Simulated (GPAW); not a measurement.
I

```
I
1.0
     5.07669    0.00000    0.00000
     0.00000    7.41325    0.00000
    -1.62087    0.00000    2.38110
I
2
Direct
  0.00000 0.50000 0.50000
  0.50000 0.00000 0.50000
```

Space group C2/m; a structure from a database of computed crystals, not necessarily the ambient phase.

Theory: GPAW Kohn-Sham DFT of a periodic cell, PBE, GPAW PAW data sets (gpaw-data 1.2.1) (GPAW).

Core electrons are frozen (PAW), and the valence fields are smoothed inside the atomic spheres.

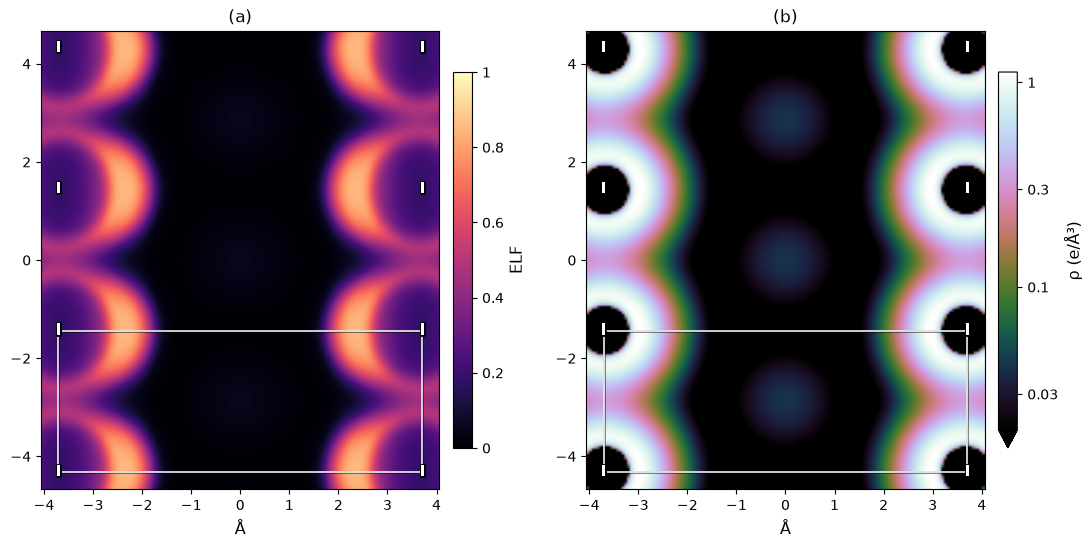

Figure 1. (a) ELF; (b) valence charge density (pseudo) on the (100) plane of the conventional cell.

> Describe what can be read from this map.

- Atoms in the plane: I.
- I–I (2.88 Å): ρ is about 0.34 e/Å³ halfway; the ELF is about 0.45 at the midpoint.
- Between the atoms the lowest density in this plane is 0.01 e/Å³.
- The ELF also peaks beside I, away from the bonds: lone-pair regions.

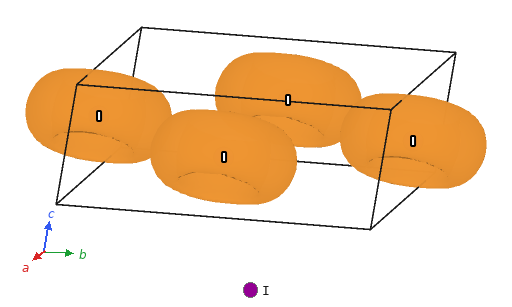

Figure 2. Isosurface of the electron localisation function at 0.7 (orange), seen slightly off an axis. Only the valence region is drawn (cores and ρ < 0.01 e/Å³ removed).

> Describe the localisation domains.

The surface consists of two regions wrapped around I (the valence shell of each), counted in one cell of 2 atoms. Any copies at cell faces, edges or corners count once.

Cost: the PBE single point behind this needed 48 s (wall time) on one thread of Arm Neoverse V1. The host was shared with other jobs, which can slow a run.
